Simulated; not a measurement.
# P₂H₄ (singlet): the correlation ladder at a displaced geometry (v1), cc-pVDZ

How much of the correlation energy of P₂H₄ (singlet) does each wave-function method recover here?

Computed with an electronic-structure code, Gaussian basis. Level: cc-pVDZ, core rule «outside noble gas», up to 10 orbitals frozen.

The runs, in order: UHF; CCSD(T) on RHF; BCCD(T) on RHF; CISD; CCSDT(Q) on RHF; CASSCF and MRCISD+Q, 10 electrons in 10 orbitals; CASSCF and NEVPT2, 10 electrons in 10 orbitals.

19 further runs of the same task are left out: 3 for a known fault of the program, 8 that didn't finish, 8 set aside as unsound or not needed.

## 1. The geometry

The geometry is a PBE0/def2-TZVP stationary point (not a proven minimum) with its atoms shifted at random (size 0.040 Å).

6 atoms, charge 0, spin multiplicity 1.

Atoms are counted from 1 here; the program's logs count them from 0.

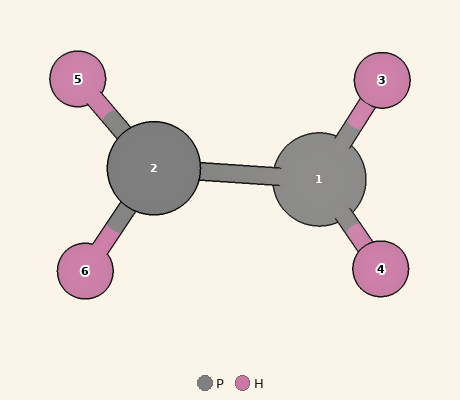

The geometry (phosphorus grey, hydrogen pink); atoms are numbered from 1 in the order of the file.

In the tables R marks a restricted determinant and U an unrestricted one; 'valence' is the active space of 10 electrons in 10 orbitals; energies count from the table's Hartree-Fock row.

## 2. UHF

Input file in.yaml:

```yaml
crystal:
  periodic: [false, false, false]
  atoms:
    - {symbol: P, position_ang: [-0.129379, 0.007524, 1.114235]}
    - {symbol: P, position_ang: [0.133632, -0.008619, -1.109067]}
    - {symbol: H, position_ang: [0.883977, -0.972069, 1.266110]}
    - {symbol: H, position_ang: [0.781202, 1.010636, 1.295913]}
    - {symbol: H, position_ang: [-0.929792, -1.018703, -1.379009]}
    - {symbol: H, position_ang: [-0.866080, 1.013797, -1.341824]}
basis:
  gaussian: {orbitals: cc-pVDZ}
magnetization: {spin_polarized: true, initial_magnetization: 0}
hamiltonian: {xc: hf}
output: {orbitals: {seedname: orbitals}}
```

The run is started by

```bash
> dft run in.yaml --threads 1 --pin off --events-out ev --progress --plain --max-ram 2393MiB
```

Output:

```text
Functional definition: HF
  name "HF"
  cite "Fock, Z. Phys. 61, 126 (1930) doi:10.1007/BF01340294"
  parent pbe
  exchange = exact_x
  correlation = 0
557 factors; integrals over basis functions are off by at most 1.2e-3 eV
mean field evaluation 1: about -18606.0160 eV, gradient 8.0e0 eV
mean field evaluation 2: about -18606.0466 eV, gradient 8.1e0 eV
mean field evaluation 4: about -18606.8186 eV, gradient 5.8e-1 eV
mean field evaluation 8: about -18606.8247 eV, gradient 6.4e-4 eV
mean field -18606.82469447 eV, -683.7881953630 hartree, gradient 1.2e-5 eV, S^2 0.000000; 0 other end points of the search recorded, 0 dependent functions left out
reference -18606.82469447 eV, -683.7881953630 hartree; 17, 17 occupied and 39, 39 virtual orbitals, 557 factors
Total energy: -18606.82469447 eV, -683.7881953630 hartree
```

Run time: 1.8 s. Hardware: 1 thread of Intel Xeon at 2.50GHz, shared host.

From the report: ⟨S²⟩ of the determinant 0.000 (pure singlet: 0.00).

The unrestricted search falls back on the restricted solution.

## 3. CCSD(T) on RHF

in.yaml, as its differences from that of step 2:

```diff
@@ -11,4 +11,3 @@
   gaussian: {orbitals: cc-pVDZ}
-magnetization: {spin_polarized: true, initial_magnetization: 0}
-hamiltonian: {xc: hf}
-output: {orbitals: {seedname: orbitals}}
+magnetization: {spin_polarized: false}
+correlation: {method: ccsd_t, electrons: outside_noble_gas}
```

Launched as before.

Output:

```text
Functional definition: HF
  name "HF"
  cite "Fock, Z. Phys. 61, 126 (1930) doi:10.1007/BF01340294"
  parent pbe
  exchange = exact_x
  correlation = 0
557 factors; integrals over basis functions are off by at most 1.2e-3 eV
mean field evaluation 1: about -18606.0160 eV, gradient 1.1e1 eV
mean field evaluation 2: about -18606.0466 eV, gradient 1.1e1 eV
mean field evaluation 4: about -18606.8186 eV, gradient 8.2e-1 eV
mean field evaluation 8: about -18606.8247 eV, gradient 8.4e-4 eV
mean field -18606.82469447 eV, -683.7881953630 hartree, gradient 3.8e-6 eV, S^2 0.000000; 0 other end points of the search recorded, 0 dependent functions left out
10 core orbitals not correlated: weight in the atoms' cores, before any rotation towards them, 1.000 or more for the frozen orbitals, at most 0.000 for the correlated occupied ones
reference -18606.82469447 eV, -683.7881953630 hartree; 7, 7 occupied and 39, 39 virtual orbitals, 557 factors
second order -6.86319709 eV of doubles, -0.00000000 eV of singles
cycle   1  -7.74570630 eV  change   -8.8e-1 eV  update   7.4e-2
cycle   2  -8.07375974 eV  change   -3.3e-1 eV  update   2.6e-2
cycle   3  -8.09630277 eV  change   -2.3e-2 eV  update   7.1e-3
cycle   4  -8.09541302 eV  change    8.9e-4 eV  update   2.6e-3
cycle   5  -8.09476946 eV  change    6.4e-4 eV  update   8.8e-4
cycle   6  -8.09466807 eV  change    1.0e-4 eV  update   2.8e-4
cycle   7  -8.09468965 eV  change   -2.2e-5 eV  update   8.5e-5
cycle   8  -8.09468768 eV  change    2.0e-6 eV  update   2.4e-5
cycle   9  -8.09468286 eV  change    4.8e-6 eV  update   6.6e-6
perturbative correction -0.23933560 eV, -0.0087954212 hartree
Total energy: -18615.15871293 eV, -684.0944648923 hartree
```

Wall time 2.4 s (1 thread of Intel Xeon at 2.50GHz, shared host).

From the report: correlation -8.3340 eV; T1 0.012; largest double amplitude 0.07.

## 4. BCCD(T) on RHF

in.yaml, as its differences from that of step 3:

```diff
@@ -12,2 +12,2 @@
 magnetization: {spin_polarized: false}
-correlation: {method: ccsd_t, electrons: outside_noble_gas}
+correlation: {method: bccd_t, electrons: outside_noble_gas}
```

Launched as before.

Output:

```text
Functional definition: HF
  name "HF"
  cite "Fock, Z. Phys. 61, 126 (1930) doi:10.1007/BF01340294"
  parent pbe
  exchange = exact_x
  correlation = 0
557 factors; integrals over basis functions are off by at most 1.2e-3 eV
mean field evaluation 1: about -18606.0160 eV, gradient 1.1e1 eV
mean field evaluation 2: about -18606.0466 eV, gradient 1.1e1 eV
mean field evaluation 4: about -18606.8186 eV, gradient 8.2e-1 eV
mean field evaluation 8: about -18606.8247 eV, gradient 8.4e-4 eV
mean field -18606.82469447 eV, -683.7881953630 hartree, gradient 3.8e-6 eV, S^2 0.000000; 0 other end points of the search recorded, 0 dependent functions left out
10 core orbitals not correlated: weight in the atoms' cores, before any rotation towards them, 1.000 or more for the frozen orbitals, at most 0.000 for the correlated occupied ones
reference -18606.82469447 eV, -683.7881953630 hartree; 7, 7 occupied and 39, 39 virtual orbitals, 557 factors
second order -6.86319709 eV of doubles, -0.00000000 eV of singles
cycle   1  -7.76024191 eV  change   -9.0e-1 eV  update   7.4e-2
cycle   2  -8.07090126 eV  change   -3.1e-1 eV  update   2.6e-2
cycle   3  -8.09134246 eV  change   -2.0e-2 eV  update   7.4e-3
cycle   4  -8.08826521 eV  change    3.1e-3 eV  update   2.7e-3
cycle   5  -8.08718125 eV  change    1.1e-3 eV  update   9.0e-4
cycle   6  -8.08691721 eV  change    2.6e-4 eV  update   2.9e-4
cycle   7  -8.08691121 eV  change    6.0e-6 eV  update   8.6e-5
cycle   8  -8.08691958 eV  change   -8.4e-6 eV  update   2.4e-5
cycle   9  -8.08691572 eV  change    3.9e-6 eV  update   7.3e-6
perturbative correction -0.24814649 eV, -0.0091192152 hartree
Total energy: -18615.15975668 eV, -684.0945032494 hartree
```

Wall time 3 s (1 thread of Intel Xeon at 2.50GHz, shared host).

From the report: correlation -8.3351 eV; largest double amplitude 0.07.

## 5. CISD

in.yaml, as its differences from that of step 4:

```diff
@@ -11,3 +11,2 @@
   gaussian: {orbitals: cc-pVDZ}
-magnetization: {spin_polarized: false}
-correlation: {method: bccd_t, electrons: outside_noble_gas}
+correlation: {active_space: {ras: {orbitals: [7, 0, 39], electrons: 14, max_holes: 2, max_particles: 2}, fixed_orbitals: true}}
```

Same command.

Output:

```text
Functional definition: HF
  name "HF"
  cite "Fock, Z. Phys. 61, 126 (1930) doi:10.1007/BF01340294"
  parent pbe
  exchange = exact_x
  correlation = 0
557 factors; integrals over basis functions are off by at most 1.2e-3 eV
mean field evaluation 1: about -18606.0160 eV, gradient 1.1e1 eV
mean field evaluation 2: about -18606.0466 eV, gradient 1.1e1 eV
mean field evaluation 4: about -18606.8186 eV, gradient 8.2e-1 eV
mean field evaluation 8: about -18606.8247 eV, gradient 8.4e-4 eV
mean field -18606.82469447 eV, -683.7881953630 hartree, gradient 3.8e-6 eV, S^2 0.000000; 0 other end points of the search recorded, 0 dependent functions left out
reference -18606.82469447 eV, -683.7881953630 hartree; 17, 17 occupied and 39, 39 virtual orbitals, 557 factors
state -18614.07552600 eV, -684.0546585071 hartree
Total energy: -18614.07552600 eV, -684.0546585071 hartree
```

Wall time 6.5 s (1 thread of Intel Xeon at 2.50GHz, shared host).

From the report: 106,198 determinants.

## 6. CCSDT(Q) on RHF

in.yaml, as its differences from that of step 5:

```diff
@@ -11,2 +11,3 @@
   gaussian: {orbitals: cc-pVDZ}
-correlation: {active_space: {ras: {orbitals: [7, 0, 39], electrons: 14, max_holes: 2, max_particles: 2}, fixed_orbitals: true}}
+magnetization: {spin_polarized: false}
+correlation: {method: ccsdt_q, electrons: outside_noble_gas}
```

Same command.

Output:

```text
Functional definition: HF
  name "HF"
  cite "Fock, Z. Phys. 61, 126 (1930) doi:10.1007/BF01340294"
  parent pbe
  exchange = exact_x
  correlation = 0
1104 factors; integrals over basis functions are off by at most 2.0e-7 eV
mean field evaluation 1: about -18606.0158 eV, gradient 1.1e1 eV
mean field evaluation 2: about -18606.0467 eV, gradient 1.1e1 eV
mean field evaluation 4: about -18606.8188 eV, gradient 8.2e-1 eV
mean field evaluation 8: about -18606.8248 eV, gradient 8.8e-4 eV
mean field -18606.82478226 eV, -683.7881985893 hartree, gradient 4.3e-6 eV, S^2 0.000000; 0 other end points of the search recorded, 0 dependent functions left out
10 core orbitals not correlated: weight in the atoms' cores, before any rotation towards them, 1.000 or more for the frozen orbitals, at most 0.000 for the correlated occupied ones
reference -18606.82478226 eV, -683.7881985893 hartree; 7, 7 occupied and 39, 39 virtual orbitals, 1104 factors
second order -6.86325915 eV of doubles, -0.00000000 eV of singles
cycle   1  -7.74571038 eV  change   -8.8e-1 eV  update   8.6e-2
cycle   2  -8.28429824 eV  change   -5.4e-1 eV  update   3.5e-2
cycle   3  -8.37061261 eV  change   -8.6e-2 eV  update   1.4e-2
cycle   4  -8.36375770 eV  change    6.9e-3 eV  update   4.7e-3
cycle   5  -8.36458666 eV  change   -8.3e-4 eV  update   1.9e-3
cycle   6  -8.36421579 eV  change    3.7e-4 eV  update   7.5e-4
cycle   7  -8.36397685 eV  change    2.4e-4 eV  update   2.6e-4
cycle   8  -8.36416808 eV  change   -1.9e-4 eV  update   1.1e-4
cycle   9  -8.36421669 eV  change   -4.9e-5 eV  update   3.4e-5
cycle  10  -8.36416897 eV  change    4.8e-5 eV  update   1.2e-5
cycle  11  -8.36416683 eV  change    2.1e-6 eV  update   5.1e-6
cycle  12  -8.36417009 eV  change   -3.3e-6 eV  update   1.7e-6
cycle  13  -8.36417316 eV  change   -3.1e-6 eV  update   7.1e-7
cycle  14  -8.36417414 eV  change   -9.8e-7 eV  update   2.3e-7
perturbative correction -0.01456018 eV, -0.0005350768 hartree
Total energy: -18615.20351658 eV, -684.0961113962 hartree
```

Wall time 74 s (1 thread of Intel Xeon at 2.50GHz, shared host); peak memory 0.48 GiB.

From the report: correlation -8.3787 eV; T1 0.012; largest double amplitude 0.07.

## 7. CASSCF and MRCISD+Q, 10 electrons in 10 orbitals

in.yaml, as its differences from that of step 6:

```diff
@@ -11,3 +11,2 @@
   gaussian: {orbitals: cc-pVDZ}
-magnetization: {spin_polarized: false}
-correlation: {method: ccsdt_q, electrons: outside_noble_gas}
+correlation: {method: fic_mrcisd_q, electrons: outside_noble_gas, active_space: {window: {electrons: 10, orbitals: 10}, shells: [{species: H, l: s, shell: 1}, {species: P, l: p, shell: 3}]}}
```

Same command.

Output:

```text
Functional definition: HF
  name "HF"
  cite "Fock, Z. Phys. 61, 126 (1930) doi:10.1007/BF01340294"
  parent pbe
  exchange = exact_x
  correlation = 0
1104 factors; integrals over basis functions are off by at most 2.0e-7 eV
mean field evaluation 1: about -18606.0158 eV, gradient 1.1e1 eV
mean field evaluation 2: about -18606.0467 eV, gradient 1.1e1 eV
mean field evaluation 4: about -18606.8188 eV, gradient 8.2e-1 eV
mean field evaluation 8: about -18606.8248 eV, gradient 8.8e-4 eV
mean field -18606.82478226 eV, -683.7881985893 hartree, gradient 4.3e-6 eV, S^2 0.000000; 0 other end points of the search recorded, 0 dependent functions left out
reference -18606.82478226 eV, -683.7881985893 hartree; 17, 17 occupied and 39, 39 virtual orbitals, 1104 factors
state -18608.91594989 eV, -683.8650475821 hartree
contracted CI cycle   1: correlation 0.00000000 eV, 0.0000000000 hartree, residual 1.84e1 eV
contracted CI cycle   2: correlation -5.30126370 eV, -0.1948178477 hartree, residual 4.25e0 eV
contracted CI cycle   3: correlation -5.60123868 eV, -0.2058417248 hartree, residual 1.27e0 eV
contracted CI cycle   4: correlation -5.63273009 eV, -0.2069990128 hartree, residual 4.79e-1 eV
contracted CI cycle   5: correlation -5.63694713 eV, -0.2071539863 hartree, residual 1.75e-1 eV
contracted CI cycle   6: correlation -5.63748128 eV, -0.2071736158 hartree, residual 6.50e-2 eV
contracted CI cycle   7: correlation -5.63755046 eV, -0.2071761581 hartree, residual 2.43e-2 eV
contracted CI cycle   8: correlation -5.63756024 eV, -0.2071765175 hartree, residual 1.02e-2 eV
contracted CI cycle   9: correlation -5.63756201 eV, -0.2071765825 hartree, residual 4.56e-3 eV
contracted CI cycle  10: correlation -5.63756236 eV, -0.2071765955 hartree, residual 1.84e-3 eV
state -18608.91594989 eV, -683.8650475821 hartree; corrected -18615.15521948 eV, -684.0943365107 hartree
Total energy: -18615.15521948 eV, -684.0943365107 hartree
Checks for a lower state left out: starts, orbital_swaps
```

It took 39 s on 1 thread of Intel Xeon at 2.50GHz, shared host; peak memory 0.88 GiB.

From the report: 63,504 determinants; active occupations 1.98, 1.98, 1.98, 1.97, 1.97, 0.03, 0.03, 0.03, 0.02, 0.02.

## 8. CASSCF and NEVPT2, 10 electrons in 10 orbitals

in.yaml, as its differences from that of step 7:

```diff
@@ -11,2 +11,2 @@
   gaussian: {orbitals: cc-pVDZ}
-correlation: {method: fic_mrcisd_q, electrons: outside_noble_gas, active_space: {window: {electrons: 10, orbitals: 10}, shells: [{species: H, l: s, shell: 1}, {species: P, l: p, shell: 3}]}}
+correlation: {method: sc_nevpt2, electrons: outside_noble_gas, active_space: {window: {electrons: 10, orbitals: 10}, shells: [{species: H, l: s, shell: 1}, {species: P, l: p, shell: 3}]}}
```

Launched as before.

Output:

```text
Functional definition: HF
  name "HF"
  cite "Fock, Z. Phys. 61, 126 (1930) doi:10.1007/BF01340294"
  parent pbe
  exchange = exact_x
  correlation = 0
1104 factors; integrals over basis functions are off by at most 2.0e-7 eV
mean field evaluation 1: about -18606.0158 eV, gradient 1.1e1 eV
mean field evaluation 2: about -18606.0467 eV, gradient 1.1e1 eV
mean field evaluation 4: about -18606.8188 eV, gradient 8.2e-1 eV
mean field evaluation 8: about -18606.8248 eV, gradient 8.8e-4 eV
mean field -18606.82478226 eV, -683.7881985893 hartree, gradient 4.3e-6 eV, S^2 0.000000; 0 other end points of the search recorded, 0 dependent functions left out
reference -18606.82478226 eV, -683.7881985893 hartree; 17, 17 occupied and 39, 39 virtual orbitals, 1104 factors
state -18608.91594989 eV, -683.8650475821 hartree
state -18608.91594989 eV, -683.8650475821 hartree; corrected -18613.57004165 eV, -684.0360822996 hartree
Total energy: -18613.57004165 eV, -684.0360822996 hartree
Checks for a lower state left out: starts, orbital_swaps
```

Wall time 19 s (1 thread of Intel Xeon at 2.50GHz, shared host).

From the report: 63,504 determinants; active occupations 1.98, 1.98, 1.98, 1.97, 1.97, 0.03, 0.03, 0.03, 0.02, 0.02.

## 9. Natural occupations

Natural occupations of the CASSCF valence state about the gap (report; correlated orbitals 1 to 10): 1.982, 1.978, 1.976, 1.971, 1.969, 0.031, 0.026, 0.025, 0.022, 0.019. The count of effectively unpaired electrons, Σ n²(2 − n)², is 0.02; a single determinant of this spin has 0.

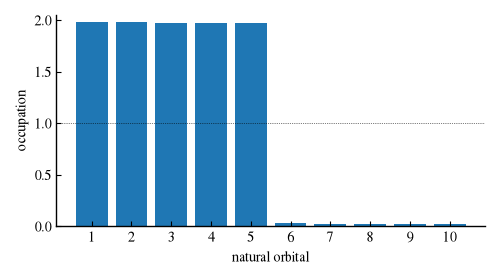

Natural occupations of the CASSCF valence state.

## 10. Misses and costs

The yardstick is RCCSDT(Q), where the cluster series has nearly closed. Rows without a time come out of other runs: HF, MP2 and CCSD of CCSD(T), CCSDT of CCSDT(Q), CASSCF and MRCISD of the multireference runs.

Differences are taken before rounding.

```
          method  energy from the lowest RHF (meV)  from RCCSDT(Q) (meV)   time
             RHF                               0.0               +8378.8       
            RMP2                           -6863.2               +1515.6       
            CISD                           -7250.8               +1128.0  6.5 s
           RCCSD                           -8094.7                +284.1       
        RCCSD(T)                           -8334.0                 +44.8  2.4 s
         BCCD(T)                           -8335.1                 +43.8    3 s
          RCCSDT                           -8364.3                 +14.6       
       RCCSDT(Q)                           -8378.8                     0   74 s
  CASSCF valence                           -2091.3               +6287.6       
  NEVPT2 valence                           -6745.3               +1633.5   19 s
  MRCISD valence                           -7728.8                +650.0       
MRCISD+Q valence                           -8330.5                 +48.3   39 s
```

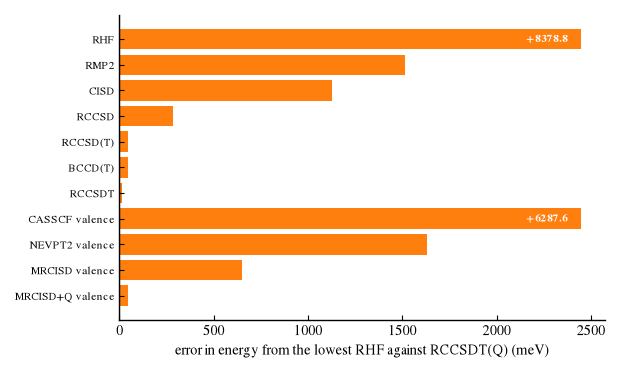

Deviations from RCCSDT(Q), method by method. Bars with a number in them are cut short.

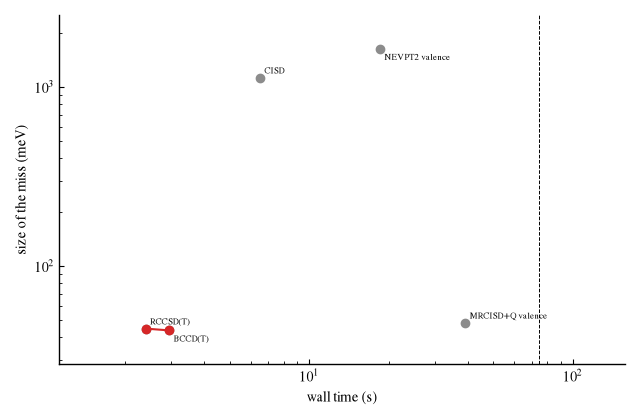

Miss against cost. Red marks the levels that no quicker level drawn beats (of those quicker than the yardstick), and the dashed line is the time of RCCSDT(Q). Times are from a shared host.

## 11. Summary of results

```
                         quantity        value
   RCCSDT(Q) below the RHF energy   -8.3788 eV
              RMP2 from RCCSDT(Q)  +1515.6 meV
             RCCSD from RCCSDT(Q)   +284.1 meV
          RCCSD(T) from RCCSDT(Q)    +44.8 meV
    NEVPT2 valence from RCCSDT(Q)  +1633.5 meV
  MRCISD+Q valence from RCCSDT(Q)    +48.3 meV
levels within 1 kcal/mol (43 meV)       RCCSDT
                    T1 diagnostic        0.012
   effectively unpaired electrons         0.02
```

RCCSD(T) lands +44.8 meV from the yardstick (0.5 % of the correlation energy). One determinant dominates. Of the multireference levels listed MRCISD+Q valence comes nearest in total energy (+48.3 meV), which doesn't show that its space is the better one. These misses are within one basis, not against nature.

For cost: BCCD(T) gets within 43.8 meV in 3 s, where RCCSDT(Q) took 74 s; the quickest level in the cost chart, RCCSD(T), takes 2.4 s and misses by 44.8 meV.
